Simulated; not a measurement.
**Sc2TiO5 (Cmc2_1) as a reference phase**

A reference phase for chemical potentials: Sc2TiO5 (Cmc2_1).

Program: an electronic-structure code. Level of theory: plane-wave PAW DFT, r2SCAN; relaxation of a reference phase for chemical potentials; PAW set soft_1. Results are calculated unless marked as measured.

## (1) The starting structure

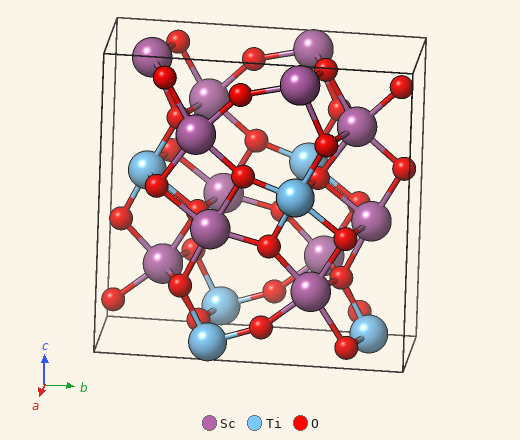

Start, viewed slightly off an axis; scandium purple, titanium blue, oxygen red. This picture shows the conventional cell, with its axes. Some periodic images of atoms are drawn too.

## (2) Reference phase

Cell and atoms are relaxed together, until forces and stress fall under their thresholds.

Contents of r2scan/input.yaml:

```yaml
crystal:
  lattice:
    - [1.927208, -5.0812936, 0.0]
    - [1.927208, 5.0812936, 0.0]
    - [0.0, 0.0, 10.2611028]
  atoms:
    - { symbol: Sc, position: [0.63718696, 0.36281304, 0.56326097] }
    - { symbol: Sc, position: [0.6940696, 0.3059304, 0.25062805] }
    - { symbol: Sc, position: [0.3059304, 0.6940696, 0.75062805] }
    - { symbol: Sc, position: [0.36281304, 0.63718696, 0.06326097] }
    - { symbol: Ti, position: [0.63373609, 0.36626391, 0.94068948] }
    - { symbol: Ti, position: [0.36626391, 0.63373609, 0.44068948] }
    - { symbol: O, position: [0.55397757, 0.44602243, 0.10850133] }
    - { symbol: O, position: [0.81490039, 0.18509961, 0.43032643] }
    - { symbol: O, position: [0.72854739, 0.27145261, 0.75865019] }
    - { symbol: O, position: [0.80044785, 0.19955215, 0.06709211] }
    - { symbol: O, position: [0.5370932, 0.4629068, 0.38084943] }
    - { symbol: O, position: [0.27145261, 0.72854739, 0.25865019] }
    - { symbol: O, position: [0.18509961, 0.81490039, 0.93032643] }
    - { symbol: O, position: [0.44602243, 0.55397757, 0.60850133] }
    - { symbol: O, position: [0.4629068, 0.5370932, 0.88084943] }
    - { symbol: O, position: [0.19955215, 0.80044785, 0.56709211] }
basis:
  ecutwfc: 500
  xc_grid: 2
hamiltonian:
  xc: r2scan
  pseudopotentials: { kind: paw, paw: { folder: soft_1 } }
kpoints:
  mp_grid: { grid: [7, 7, 3] }
scf:
  occupations: { method: fermi_dirac, width: 0.01 }
  max_iter: 150
output:
  forces: true
  stress: true
relax:
  f_tol: 0.01
  max_steps: 60
  cell: {}
checkpoint:
  write: "../r2scan.run"
  compress: false
  write_wavefunctions: false
  write_every: 100000
```

The run is started by

```sh
> dft run input.yaml --threads 4 --pin off --max-ram 6594MiB --backend cpu --events-out ev --progress --plain --runs-dir out
```

Numbers of over 12 decimals in the logs are rounded to 6 here.

The log of the run:

```text
[... repeated set-up lines and file paths are left out, and long positions are rounded to six places ...]
Engine: dft, aarch64-unknown-linux-gnu
Pseudopotentials: kind: paw
Pseudopotential: Sc, paw, valence charge 11, recommended cutoff 500 eV (meta_gga), soft_1/Sc.paw
Pseudopotential: Ti, paw, valence charge 12, recommended cutoff 500 eV (meta_gga), soft_1/Ti.paw
Pseudopotential: O, paw, valence charge 6, recommended cutoff 500 eV (meta_gga), soft_1/O.paw
Functional definition: r2SCAN
  parameter k0 = 0.174
  parameter k1 = 0.065
  parameter a1 = 4.9479
  exchange = r2scan_x(k0 = k0, k1 = k1, a1 = a1)
  correlation = r2scan_c
Crystal: 16 atoms, lattice volume = 200.968 Å³
Basis set: ecut = 500 eV, 5069 PW (Γ), exchange–correlation on 80×80×150 points (8 copies of the dense FFT grid, shifted against one another)
Bands: 80, of which v1, the nominal top of the filled ones, is band 64 counted from 1 (63 counted from 0)
Symmetry: 4 space group operations
Space group: Cmc21 (ITA 36), of the structure as read, at distance tolerance 5.9e-5 Å
k-points: 32 of 147 (time reversal used)
Non-local potential: Sc, projectors of the file, l = 0: 3, l = 1: 2, l = 2: 3, l = 3: 1
Non-local potential: Ti, projectors of the file, l = 0: 3, l = 1: 2, l = 2: 3, l = 3: 1
Non-local potential: O, projectors of the file, l = 0: 2, l = 1: 2, l = 2: 1
PAW form: soft (Blöchl's): semilocal exchange-correlation on the pseudo side does not see the compensation charge
PAW frozen core: Sc, regenerated for the run's functional (the file was generated under x = pbe(κ = 0.804, μ = 0.219515), c = pbe(β = 0.066725))
PAW frozen core: Ti, regenerated for the run's functional (the file was generated under x = pbe(κ = 0.804, μ = 0.219515), c = pbe(β = 0.066725))
PAW frozen core: O, regenerated for the run's functional (the file was generated under x = pbe(κ = 0.804, μ = 0.219515), c = pbe(β = 0.066725))
PAW one-centre angular grid: Sc, 590 points (default); XC on 224 Gauss nodes
PAW one-centre angular grid: Ti, 590 points (default); XC on 160 Gauss nodes
PAW one-centre angular grid: O, 302 points (default); XC on 160 Gauss nodes
Initial density: superposition of atomic densities (chi_scale 0.1, normalization cell, long waves kept (reshape's long-wave potential 0.02 eV rms))
Initial wavefunctions: pseudopotential atomic-orbital guess
Functional: x = r2scan, c = r2scan; τ floored in thin density (d = 2e-4 eV/Å³)
SCF iter   1: F=—  HF=-19289.849669 eV  |F-HF|=—  |Δ(HF+E_count)|=         —  Δρ=6.29e-2  dr2=1.04e1  dr2_τ=1.40e0  ethr=3.10e-3  ⟨swp⟩=5.0  Hψ=8557  notcnv=0  defer=40
preconditioner: auto → Resta (q_TF=auto, 2.531 Å⁻¹)  ε∞=5.3  [insulator: Δε(μ)=4.444 eV  Ē_g=11.340 eV  σ=0.010 eV  W_gap=1.00  n_scr=48 (ndim 8)  ℏωp=23.4 eV  f_vac=0.015  D(μ)=0.00/eV (n_scr^D=0)  ε∞_Penn≈5.3]
SCF iter   2: F=—  HF=-19289.269115 eV  |F-HF|=—  |Δ(HF+E_count)|=   5.81e-1  Δρ=3.56e-2  dr2=2.64e0  dr2_τ=2.57e-1  ethr=3.10e-3  ⟨swp⟩=2.9  Hψ=4510  notcnv=0  defer=336
SCF iter   3: F=—  HF=-19289.573478 eV  |F-HF|=—  |Δ(HF+E_count)|=   3.04e-1  Δρ=1.95e-2  dr2=1.14e0  dr2_τ=4.41e-2  ethr=2.06e-3  ⟨swp⟩=2.0  Hψ=3325  notcnv=0  defer=144
automatic band count: iteration 3 solves 74 bands in place of 80: the levels show a gap, and the empty bands left out lie too high to hold charge; the band table lists the bands solved (type scf.n_extra_bands for more)
SCF iter   4: F=—  HF=-19289.566849 eV  |F-HF|=—  |Δ(HF+E_count)|=   6.63e-3  Δρ=8.54e-3  dr2=1.71e-1  dr2_τ=1.54e-2  ethr=8.92e-4  ⟨swp⟩=2.6  Hψ=3981  notcnv=0  defer=128
SCF iter   5: F=—  HF=-19289.557216 eV  |F-HF|=—  |Δ(HF+E_count)|=   9.63e-3  Δρ=3.37e-3  dr2=2.63e-2  dr2_τ=1.96e-3  ethr=1.34e-4  ⟨swp⟩=2.0  Hψ=3650  notcnv=0  defer=128
SCF iter   6: F=—  HF=-19289.561847 eV  |F-HF|=—  |Δ(HF+E_count)|=   4.63e-3  Δρ=1.30e-3  dr2=3.57e-3  dr2_τ=3.27e-4  ethr=2.06e-5  ⟨swp⟩=2.0  Hψ=3609  notcnv=0  defer=128
SCF iter   7: F=—  HF=-19289.562889 eV  |F-HF|=—  |Δ(HF+E_count)|=   1.04e-3  Δρ=4.90e-4  dr2=4.66e-4  dr2_τ=4.54e-5  ethr=2.79e-6  ⟨swp⟩=2.0  Hψ=3509  notcnv=0  defer=128
SCF iter   8: F=—  HF=-19289.563009 eV  |F-HF|=—  |Δ(HF+E_count)|=   1.20e-4  Δρ=2.34e-4  dr2=9.87e-5  dr2_τ=1.04e-5  ethr=3.64e-7  ⟨swp⟩=2.0  Hψ=3658  notcnv=0  defer=128
SCF iter   9: F=—  HF=-19289.562928 eV  |F-HF|=—  |Δ(HF+E_count)|=   8.11e-5  Δρ=7.12e-5  dr2=1.16e-5  dr2_τ=9.64e-7  ethr=7.71e-8  ⟨swp⟩=2.0  Hψ=3413  notcnv=0  defer=128
SCF iter  10: F=—  HF=-19289.562933 eV  |F-HF|=—  |Δ(HF+E_count)|=   5.37e-6  Δρ=2.66e-5  dr2=1.49e-6  dr2_τ=1.31e-7  ethr=9.05e-9  ⟨swp⟩=2.0  Hψ=3347  notcnv=0  defer=128
SCF iter  11: F=—  HF=-19289.562934 eV  |F-HF|=—  |Δ(HF+E_count)|=   8.88e-7  Δρ=9.73e-6  dr2=1.83e-7  dr2_τ=1.44e-8  ethr=1.16e-9  ⟨swp⟩=2.0  Hψ=3204  notcnv=0  defer=128
SCF iter  12: F=-19289.562934 eV  HF=-19289.562934 eV  |F-HF|=4.76e-8  |Δ(HF+E_count)|=   5.19e-8  Δρ=6.51e-6  dr2=7.20e-8  dr2_τ=7.53e-9  ethr=7.81e-11  ⟨swp⟩=4.8  Hψ=7786  notcnv=0
SCF 1 converged in 12 iterations: F = -19289.562934 eV  dr2 = 7.20e-8
  greatest PAW one-centre occupation: 1.000 electrons in one spin orbital (limit 2), on the Ti atom at site 5 (counted from 0), in its partial waves of l = 0
relax step   1: F+E_penalty+E_count = -19289.56293424 eV  Δ(F+E_penalty+E_count) = +0.000e0 eV  max|allowed force component| = 1.634e-1 eV/Å  Δτ_max = 0.0000 Å  P = -1.152 GPa  Ω = 200.968 Å³  (12 SCF iters, dr2 threshold 1.00e-7 eV, accepted)
[... the SCF cycles and remarks between the steps are left out from here to the last step ...]
relax step   2: F+E_penalty+E_count = -19289.56846600 eV  Δ(F+E_penalty+E_count) = -5.532e-3 eV  max|allowed force component| = 8.604e-2 eV/Å  Δτ_max = 0.0021 Å  P = -0.240 GPa  Ω = 200.017 Å³  energy of the carried Pulay correction = +6.394e-4 eV  (6 SCF iters, dr2 threshold 1.60e-6 eV, accepted)
relax step   3: F+E_penalty+E_count = -19289.56923371 eV  Δ(F+E_penalty+E_count) = -7.677e-4 eV  max|allowed force component| = 4.020e-2 eV/Å  Δτ_max = 0.0015 Å  P = +0.032 GPa  Ω = 199.762 Å³  energy of the carried Pulay correction = +8.116e-4 eV  (5 SCF iters, dr2 threshold 4.63e-7 eV, accepted)
relax step   4: F+E_penalty+E_count = -19289.56929823 eV  Δ(F+E_penalty+E_count) = -6.452e-5 eV  max|allowed force component| = 4.787e-2 eV/Å  Δτ_max = 0.0038 Å  P = +0.018 GPa  Ω = 199.797 Å³  energy of the carried Pulay correction = +7.882e-4 eV  (6 SCF iters, dr2 threshold 1.01e-7 eV, accepted)
relax step   5: F+E_penalty+E_count = -19289.56950121 eV  Δ(F+E_penalty+E_count) = -2.030e-4 eV  max|allowed force component| = 7.728e-3 eV/Å  Δτ_max = 0.0016 Å  P = +0.018 GPa  Ω = 199.814 Å³  energy of the carried Pulay correction = +7.765e-4 eV  (5 SCF iters, dr2 threshold 1.43e-7 eV, accepted)
Initial wavefunctions: pseudopotential atomic-orbital guess (no wavefunctions were taken with the density)
iter 1 solved again at ethr=1.68e-8 eV; its pass at ethr=3.10e-3 eV (dr2=2.15e-5 eV) is discarded
SCF iter   1: F=—  HF=-19289.568809 eV  |F-HF|=—  |Δ(HF+E_count)|=         —  Δρ=2.09e-5  dr2=1.51e-7  dr2_τ=3.59e-7  ethr=1.68e-8  ⟨swp⟩=4.9  Hψ=18454  notcnv=0
SCF iter   2: F=—  HF=-19289.568710 eV  |F-HF|=—  |Δ(HF+E_count)|=   9.91e-5  Δρ=1.13e-5  dr2=5.12e-8  dr2_τ=2.87e-8  ethr=1.18e-10  ⟨swp⟩=2.0  Hψ=4059  notcnv=0
SCF iter   3: F=—  HF=-19289.568710 eV  |F-HF|=—  |Δ(HF+E_count)|=   6.63e-8  Δρ=4.26e-6  dr2=2.67e-8  dr2_τ=4.20e-9  ethr=4.00e-11  ⟨swp⟩=2.0  Hψ=3705  notcnv=0
SCF iter   4: F=—  HF=-19289.568710 eV  |F-HF|=—  |Δ(HF+E_count)|=   4.63e-9  Δρ=7.51e-7  dr2=1.33e-9  dr2_τ=9.14e-11  ethr=2.09e-11  ⟨swp⟩=2.0  Hψ=3614  notcnv=0
SCF iter   5: F=—  HF=-19289.568710 eV  |F-HF|=—  |Δ(HF+E_count)|=  9.71e-10  Δρ=7.33e-7  dr2=8.86e-10  dr2_τ=9.71e-11  ethr=1.04e-12  ⟨swp⟩=2.0  Hψ=3838  notcnv=0
SCF iter   6: F=-19289.568710 eV  HF=-19289.568710 eV  |F-HF|=0.00e0  |Δ(HF+E_count)|=  8.00e-11  Δρ=1.39e-7  dr2=3.02e-11  dr2_τ=7.37e-12  ethr=1.00e-12  ⟨swp⟩=3.0  Hψ=9484  notcnv=0
SCF 6 converged in 6 iterations: F = -19289.568710 eV  dr2 = 3.02e-11
relax step   6: F+E_penalty+E_count = -19289.56870989 eV  Δ(F+E_penalty+E_count) = +7.913e-4 eV  max|allowed force component| = 7.689e-3 eV/Å  Δτ_max = 0.0000 Å  P = +0.020 GPa  Ω = 199.814 Å³  stress off target by 3.54e-2 GPa  SCF on the basis re-selected at this cell (its energy is not comparable with the rows above)  (6 SCF iters)
basis re-selected at this cell: Δ(F+E_penalty+E_count) = +7.913e-4 eV, ΔP = +0.002 GPa vs the last step (what re-selecting the basis moved, of the pressure what is left beyond the Pulay correction that the steps carried, after the strain that the cell walked [...]
SCF converged after 6 iterations
Free energy (F): -19289.568710 eV
Harris-Foulkes:  -19289.568710 eV  (|F-HF|=0.00e0)
Internal energy: -19289.568710 eV  (E = F + TS)
E sigma→0 (E₀):  -19289.568710 eV
Fermi energy:    8.280935 eV
--- Per-component energies (eV) ---
  E_band       = -1290.143334
  E_kinetic    = 3095.800885
  E_local      = -9813.096300  (includes V_loc(G=0)·N_el)
  E_nonlocal   = 1181.056825
  E_hartree    = 3728.879850
  E_xc         = -1275.496532
  E_vxc        = -1823.832653  (∫ρ·V_xc dr)
  E_paw        = -7733.429711  (= ΣΔE_a)
  E_vpaw       = -1506.044408  (= ΣTr[D̂ρ^β])
  E_aug_tail   = 0.002774  (compensation charges beyond the density's cutoff)
  E_vtau       = 118.209907  (kinetic-family band-sum trace: ∫τ·v_τ [+ j·A + Jᵃ·Aᵃ] dr)
  E_ewald      = -8471.506211
  E_core_change = -1.780289  (= ΣΔE_core)
  E_smearing   = -0.000000  (= −TS)
  E_closure    = 0.000000  (closes the sum)
  Σ components = -19289.568710   (vs F -19289.568710, Δ=0.00e0)
--- Forces (eV/Å), atoms counted from 1 ---
  atom   1  Sc     0.00000000    -0.00628148    -0.00507951
  atom   2  Sc     0.00000000    -0.00453015     0.00437177
  atom   3  Sc     0.00000000     0.00453015     0.00437177
  atom   4  Sc     0.00000000     0.00628148    -0.00507951
  atom   5  Ti     0.00000000     0.00186520    -0.00353547
  atom   6  Ti     0.00000000    -0.00186520    -0.00353547
  atom   7  O      0.00000000    -0.00299570    -0.00082438
  atom   8  O      0.00000000    -0.00052137     0.00079736
  atom   9  O      0.00000000    -0.00505853     0.00465275
  atom  10  O      0.00000000    -0.00768873    -0.00023730
  atom  11  O      0.00000000    -0.00017197    -0.00006119
  atom  12  O      0.00000000     0.00505853     0.00465275
  atom  13  O      0.00000000     0.00052137     0.00079736
  atom  14  O      0.00000000     0.00299570    -0.00082438
  atom  15  O      0.00000000     0.00017197    -0.00006119
  atom  16  O      0.00000000     0.00768873    -0.00023730
  max |Σ_I F_I| component: 1.68e-4 eV/Å
--- Stress (GPa, compression-positive) ---
       -0.009341       0.000000       0.000000
        0.000000       0.034654       0.000000
        0.000000       0.000000       0.035413
  P = ⅓ Tr σ = 0.0202 GPa (0.202 kbar)
--- Relaxed structure (5 steps of the walk, 5 accepted, 1 SCFs on fresh bases) ---
  F+E_penalty+E_count = -19289.56870989 eV   max|allowed force component| = 7.689e-3 eV/Å   (the final SCF, on the basis selected at the relaxed cell)
  cell:  # Å, volume = 199.8144 Å³
    - [1.922237, -5.072526, 4.30640681379904e-19]
    - [1.922237, 5.072526, 4.3064068137990295e-19]
    - [2.292875653017857e-18, 0, 10.246268]
  atoms:
    - { symbol: Sc, position: [0.637196, 0.362804, 0.563405] }
    - { symbol: Sc, position: [0.694139, 0.305861, 0.250432] }
    - { symbol: Sc, position: [0.305861, 0.694139, 0.750432] }
    - { symbol: Sc, position: [0.362804, 0.637196, 0.063405] }
    - { symbol: Ti, position: [0.633143, 0.366857, 0.940756] }
    - { symbol: Ti, position: [0.366857, 0.633143, 0.440756] }
    - { symbol: O, position: [0.553886, 0.446114, 0.108331] }
    - { symbol: O, position: [0.814830, 0.185170, 0.430139] }
    - { symbol: O, position: [0.728846, 0.271154, 0.758394] }
    - { symbol: O, position: [0.800585, 0.199415, 0.067550] }
    - { symbol: O, position: [0.537020, 0.462980, 0.380992] }
    - { symbol: O, position: [0.271154, 0.728846, 0.258394] }
    - { symbol: O, position: [0.185170, 0.814830, 0.930139] }
    - { symbol: O, position: [0.446114, 0.553886, 0.608331] }
    - { symbol: O, position: [0.462980, 0.537020, 0.880992] }
    - { symbol: O, position: [0.199415, 0.800585, 0.567550] }
```

Elapsed: 2 min, on 4 threads of Arm Neoverse V2, shared host; peak memory 1.2 GiB; 7.7 min of CPU time.

The steps of the relaxation:

| step | energy less that of the first step (eV) | largest force component (eV/Å) | pressure (GPa) | volume (Å³) |
| --- | --- | --- | --- | --- |
| 1 | 0.0000 | 0.1634 | -1.15 | 200.97 |
| 2 | -0.0055 | 0.0860 | -0.24 | 200.02 |
| 3 | -0.0063 | 0.0402 | 0.03 | 199.76 |
| 4 | -0.0064 | 0.0479 | 0.02 | 199.80 |
| 5 | -0.0066 | 0.0077 | 0.02 | 199.81 |
| 6* | -0.0058 | 0.0077 | 0.02 | 199.81 |

Relaxation steps marked * repeat the geometry before them on a plane-wave basis chosen anew for their cell, so energy and pressure can jump there.

Forces are held to the 4 operations that the run works with; a distortion that breaks them can't arise in this run.

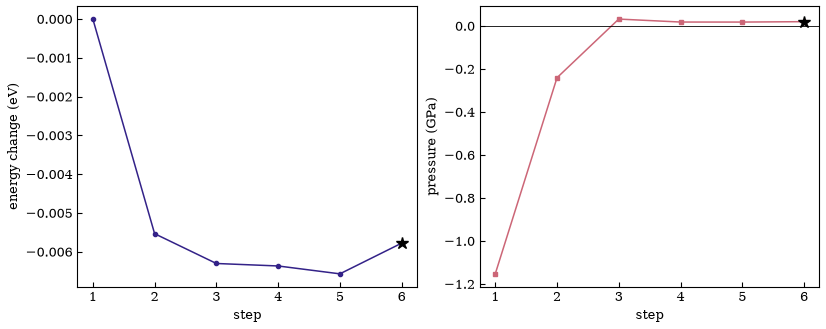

Energy and pressure along the relaxation. Stars mark steps on a basis chosen anew.

| conventional cell, symmetrised | before | after | change |
| --- | --- | --- | --- |
| a (Å) | 3.854 | 3.844 | -0.3 % |
| b (Å) | 10.163 | 10.145 | -0.2 % |
| c (Å) | 10.261 | 10.246 | -0.1 % |
| volume (Å³/atom) | 12.56 | 12.49 | -0.6 % |

Final coordinates:

```xyz
16
Lattice="1.9222 -5.0725 0.0000 1.9222 5.0725 0.0000 0.0000 0.0000 10.2463" Properties=species:S:1:pos:R:3 pbc="T T T"
Sc    1.9222   -1.3919    5.7728
Sc    1.9222   -1.9695    2.5660
Sc    1.9222    1.9695    7.6891
Sc    1.9222    1.3919    0.6497
Ti    1.9222   -1.3507    9.6392
Ti    1.9222    1.3507    4.5161
O     1.9222   -0.5467    1.1100
O     1.9222   -3.1940    4.4073
O     1.9222   -2.3217    7.7707
O     1.9222   -3.0494    0.6921
O     1.9222   -0.3756    3.9037
O     1.9222    2.3217    2.6476
O     1.9222    3.1940    9.5305
O     1.9222    0.5467    6.2331
O     1.9222    0.3756    9.0269
O     1.9222    3.0494    5.8153
```

This step gave:

```yaml
energy_per_atom_on_the_program_s_zero: -1205.5980 eV
```

The relaxation ends with a largest force component of 0.0077 eV/Å and a pressure of 0.02 GPa.

## (3) Outcome

```yaml
formation_energy_from_sc_hcp_ti_hcp_and_o_o2_molecule: -3.668 eV/atom
volume_per_atom_start_and_end: 12.56 and 12.49 Å³
cell_vectors_at_the_end_lengths: 5.425, 5.425, 10.246 Å
```

The cell shrank by 0.6 % in volume. From the first step to the last the energy fell by 0.006 eV, across changes of basis, and the largest move was 0.006 Å (Ti6 and 1 other atom alike). The energy per atom is on the program's own zero and has a meaning only in differences between runs alike.

[Logs are printed without paths, hosts, clocks, repeated set-up lines and the standing remarks that a program may print on its own settings, such as how far it seeks lower states.]

[Elemental Th, Pa, Ac and Ra were run at their measured lattice, without relaxation.]

[Hosts, paths, dates, database ids (printed as entryN), source tags and the programs' standing remarks are cut or masked in the printed files.]
